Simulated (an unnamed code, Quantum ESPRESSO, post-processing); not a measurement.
# Work function of Au(100), 7 layers, part 2 of 2

Aim: the work function of each face of Au(100), 7 layers, and how it moves with functional, pseudopotentials and boundary condition.

Quantum ESPRESSO 7.5; plane-wave DFT, PBE, GBRV ultrasoft pseudopotentials; geometry and cross-check by the unnamed code with PAW datasets.

So far. Step 8 (Self-consistent run: open boundaries by the effective …): The upper level is 5.105 eV against 5.103 eV from the periodic run.

**10. Potential by pp.x**

Contents of gbrv-pbesol.pot.in:

```
&inputpp
  prefix = 'gbrv-pbesol'
  outdir = './out'
  filplot = 'gbrv-pbesol.pot.dat'
  plot_num = 11
/
```

Command:

```bash
OMP_NUM_THREADS=1 mpirun -n 4 pp.x -in gbrv-pbesol.pot.in > gbrv-pbesol.pot.out
```

Hardware: 4 MPI ranks of Arm Neoverse V1, shared host.

Read from the output:

| Property | Result |
| --- | --- |
| work function of the upper face | 5.243 eV |
| slope of the potential above | 1.67e-4 eV/Å |
| upper vacuum line continued to the top atoms, over the Fermi level | 5.242 eV |
| work function of the lower face | 5.243 eV |
| slope of the potential below | -1.17e-4 eV/Å |
| lower vacuum line continued to the bottom atoms, over the Fermi level | 5.242 eV |

The upper face goes from 5.103 eV (PBE, GBRV) to 5.243 eV, a change of +0.139 eV.

**11. Self-consistent run: LDA, PseudoDojo norm-conserving**

Level of this step: plane-wave DFT, LDA, PseudoDojo norm-conserving pseudopotentials (Quantum ESPRESSO 7.5).

Contents of dojo-lda.in:

```
&control
  prefix = 'dojo-lda'
  outdir = './out'
  pseudo_dir = './pseudo'
  calculation = 'scf'
  tprnfor = .true.
/
&system
  ibrav = 0
  nat = 7
  ntyp = 1
  ecutwfc = 64
  ecutrho = 256
  occupations = 'smearing'
  smearing = 'mv'
  degauss = 0.02
/
&electrons
  conv_thr = 1e-07
  mixing_beta = 0.4
  electron_maxstep = 120
  mixing_mode = 'local-TF'
/
ATOMIC_SPECIES
  Au  196.9666  Au.dojo-sr-lda-0.4.1-standard.upf
CELL_PARAMETERS angstrom
  2.88499566720000 0.00000000000000 0.00000000000000
  0.00000000000000 2.88499566720000 0.00000000000000
  0.00000000000000 0.00000000000000 28.24000000000000
ATOMIC_POSITIONS crystal
  Au  -0.000000000000 0.000000000000 0.275975115454
  Au  0.500000000000 0.500000000000 0.351222632101
  Au  0.000000000000 0.000000000000 0.427762039700
  Au  0.500000000000 0.500000000000 0.500000000000
  Au  0.000000000000 0.000000000000 0.572237960300
  Au  0.500000000000 0.500000000000 0.648777367884
  Au  0.000000000000 0.000000000000 0.724024881888
K_POINTS automatic
  8 8 1 0 0 0
```

Command:

```bash
OMP_NUM_THREADS=1 mpirun -n 4 pw.x -nk 4 -in dojo-lda.in > dojo-lda.out
```

Hardware: 4 MPI ranks.

Numbers from this step:

| Item | Value |
| --- | --- |
| free energy | -28104.2664 eV |
| Fermi energy | 7.539 eV |

**12. Electrostatic potential**

Contents of dojo-lda.pot.in:

```
&inputpp
  prefix = 'dojo-lda'
  outdir = './out'
  filplot = 'dojo-lda.pot.dat'
  plot_num = 11
/
```

Command:

```bash
OMP_NUM_THREADS=1 mpirun -n 4 pp.x -in dojo-lda.pot.in > dojo-lda.pot.out
```

Read from the output:

```
work function of the upper face                                       : 5.520 eV
slope of the potential above                                          : 9.07e-5 eV/Å
upper vacuum line continued to the top atoms, over the Fermi level    : 5.520 eV
work function of the lower face                                       : 5.520 eV
slope of the potential below                                          : -6.84e-5 eV/Å
lower vacuum line continued to the bottom atoms, over the Fermi level : 5.520 eV
```

The upper face goes from 5.103 eV (PBE, GBRV) to 5.520 eV, a change of +0.417 eV.

**13. Self-consistent run: Wu-Cohen, GBRV ultrasoft**

Level of this step: plane-wave DFT, Wu-Cohen, GBRV ultrasoft pseudopotentials made under PBE (Quantum ESPRESSO 7.5). input_dft overrides the functional of the files.

gbrv-wc.in, as its differences from the input of step 11:

```diff
@@ -1,3 +1,3 @@
 &control
-  prefix = 'dojo-lda'
+  prefix = 'gbrv-wc'
   outdir = './out'
@@ -11,4 +11,5 @@
   ntyp = 1
-  ecutwfc = 64
-  ecutrho = 256
+  ecutwfc = 40
+  ecutrho = 200
+  input_dft = 'wc'
   occupations = 'smearing'
@@ -24,3 +25,3 @@
 ATOMIC_SPECIES
-  Au  196.9666  Au.dojo-sr-lda-0.4.1-standard.upf
+  Au  196.9666  au_pbe_v1.uspp.F.UPF
 CELL_PARAMETERS angstrom
```

Command:

```bash
OMP_NUM_THREADS=1 mpirun -n 4 pw.x -nk 4 -in gbrv-wc.in > gbrv-wc.out
```

Numbers from this step:

```
free energy  : -10936.4021 eV
Fermi energy : 5.222 eV
```

**14. Potential by pp.x**

Contents of gbrv-wc.pot.in:

```
&inputpp
  prefix = 'gbrv-wc'
  outdir = './out'
  filplot = 'gbrv-wc.pot.dat'
  plot_num = 11
/
```

Command:

```bash
OMP_NUM_THREADS=1 mpirun -n 4 pp.x -in gbrv-wc.pot.in > gbrv-wc.pot.out
```

This step gave:

```
work function of the upper face                                       : 5.233 eV
slope of the potential above                                          : 1.65e-4 eV/Å
upper vacuum line continued to the top atoms, over the Fermi level    : 5.232 eV
work function of the lower face                                       : 5.233 eV
slope of the potential below                                          : -1.15e-4 eV/Å
lower vacuum line continued to the bottom atoms, over the Fermi level : 5.233 eV
```

The upper face goes from 5.103 eV (PBE, GBRV) to 5.233 eV, a change of +0.130 eV.

**15. All levels side by side**

All levels:

| level | upper face (eV) | lower face (eV) | dipole (e Å) | CPU time (s) |
| --- | --- | --- | --- | --- |
| QE PBE GBRV, periodic | 5.103 | 5.103 | - | - |
| QE PBE GBRV, ESM bc1 | 5.105 | 5.105 | - | - |
| QE PBEsol GBRV ultrasoft, periodic | 5.243 | 5.243 | - | - |
| QE LDA PseudoDojo norm-conserving, periodic | 5.52 | 5.52 | - | - |
| QE Wu-Cohen GBRV ultrasoft, periodic | 5.233 | 5.233 | - | - |
| unnamed-code PBE PAW, sawtooth (time of the whole relaxation) | 5.092 | 5.092 | -3.95e-6 | 79.92 |

The times are CPU seconds on a shared host.

**16. Self-consistent run, with ecutwfc = 20 and ecutrho = 100**

A sensitivity test on the input.

Level of this step: plane-wave DFT, PBE, GBRV ultrasoft pseudopotentials (Quantum ESPRESSO 7.5).

Contents of esm.w0.in:

```
&control
  prefix = 'esm.w0'
  outdir = './out'
  pseudo_dir = './pseudo'
  calculation = 'scf'
  tprnfor = .true.
/
&system
  ibrav = 0
  nat = 7
  ntyp = 1
  ecutwfc = 20
  ecutrho = 100
  occupations = 'smearing'
  smearing = 'mv'
  degauss = 0.02
  assume_isolated = 'esm'
  esm_bc = 'bc1'
/
&electrons
  conv_thr = 1e-07
  mixing_beta = 0.4
  electron_maxstep = 120
  mixing_mode = 'local-TF'
/
ATOMIC_SPECIES
  Au  196.9666  au_pbe_v1.uspp.F.UPF
CELL_PARAMETERS angstrom
  2.88499566720000 0.00000000000000 0.00000000000000
  0.00000000000000 2.88499566720000 0.00000000000000
  0.00000000000000 0.00000000000000 28.24000000000000
ATOMIC_POSITIONS crystal
  Au  -0.000000000000 0.000000000000 -0.224024883217
  Au  0.500000000000 0.500000000000 -0.148777366570
  Au  0.000000000000 0.000000000000 -0.072237958971
  Au  0.500000000000 0.500000000000 0.000000001329
  Au  0.000000000000 0.000000000000 0.072237961629
  Au  0.500000000000 0.500000000000 0.148777369213
  Au  0.000000000000 0.000000000000 0.224024883217
K_POINTS automatic
  8 8 1 0 0 0
```

Command:

```bash
OMP_NUM_THREADS=1 mpirun -n 4 pw.x -nk 4 -in esm.w0.in > esm.w0.out
```

Hardware: 4 MPI ranks.

The changed values were drawn from a wide range, not chosen for quality; the comparison shows what they did here together.

Beside the run it was changed from:

| quantity | this run | unchanged run | difference |
| --- | --- | --- | --- |
| vacuum line at the upper end of the cell, over the Fermi level (eV) | 5.111 | 5.105 | 0.0060 |
| vacuum line at the lower end of the cell, over the Fermi level (eV) | 5.111 | 5.105 | 0.0060 |
| free energy (eV) | -10948.00 | -10950.51 | 2.5 |
| SCF iterations | 15 | 17 |  |

The free energy moves by +3.6e+02 meV an atom.

Levels move by up to 6 meV, which is small.

**17. The arithmetic**

In the first self-consistent run, on its own zero, the Fermi level is 5.380 eV and the upper vacuum level 10.483 eV: φ = 10.483 − (5.380) = 5.103 eV.

**18. Outcome**

| Quantity | Value |
| --- | --- |
| work function of the upper face, PBE, GBRV | 5.10 eV |
| work function of the lower face, PBE, GBRV | 5.10 eV |
| upper face by ESM | 5.11 eV |
| upper face by the unnamed code | 5.09 eV |

**Reading.** At the first level (PBE, GBRV ultrasoft) the work function comes to 5.10 eV on both faces. ESM differs from the periodic treatment by +2 meV on the upper face and +2 meV on the lower. Over the levels tried the upper face spans 5.09 eV (unnamed-code PBE PAW, sawtooth) to 5.52 eV (QE LDA PseudoDojo norm-conserving, periodic). Quantum ESPRESSO and the unnamed code give 5.10 and 5.09 eV for the upper face, which agree. The unnamed code ran with Fermi-Dirac smearing of 0.1 eV against cold smearing of 0.02 Ry, which alone can move a level by some tens of meV. With 8×8 points and so few layers the values hold to some 0.05 to 0.1 eV. The slab is cut at a tabulated measured bulk lattice constant, given to two decimals. Spin-orbit coupling is left out; depending on the atoms that carry the levels of interest, it can split and shift them by tenths of an eV to an eV or more.

Computed beside measured:

| quantity | measured | QE PBE GBRV | QE PBE GBRV, ESM bc1 | QE PBEsol GBRV | QE LDA PseudoDojo | QE Wu-Cohen GBRV | unnamed-code PBE PAW |
| --- | --- | --- | --- | --- | --- | --- | --- |
| work function (clean (100) face, which reconstructs) (eV) | 5.22 | 5.10 (-0.12 eV) | 5.11 (-0.11 eV) | 5.24 (+0.02 eV) | 5.52 (+0.30 eV) | 5.23 (+0.01 eV) | 5.09 (-0.13 eV) |

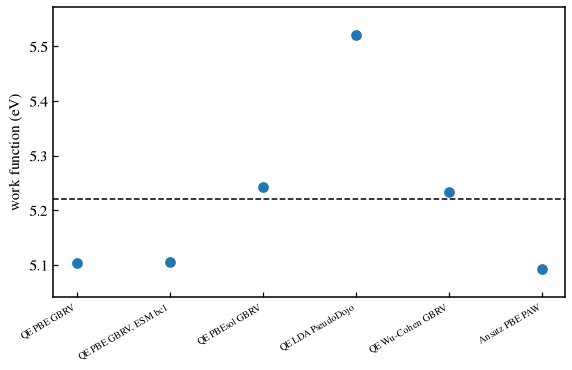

The work function by level; the dashed line is the measured value.

Measured values from arxiv:1702.08515 (2017).

**Verdict.** For the work function, of the levels listed nearest comes QE Wu-Cohen GBRV (+0.01 eV, good agreement) and farthest QE LDA PseudoDojo (+0.30 eV, fair agreement). The grades are ours: good and fair within 3 and 7 % for the work function. Other measurements of the same face can differ from the value quoted by 0.1 to 0.2 eV.

[Logs are printed without paths, hosts, clocks, repeated set-up lines and the standing remarks that a program may print on its own settings, such as how far it seeks lower states.]

[Hosts, paths, dates, database ids (printed as entryN), source tags and the programs' standing remarks are cut or masked in the printed files.]

[Maps of the electrostatic potential energy from the unnamed code leave out the sawtooth potential of an applied field or a dipole correction, so their vacuum need not be flat; planar profiles and work functions include it.]
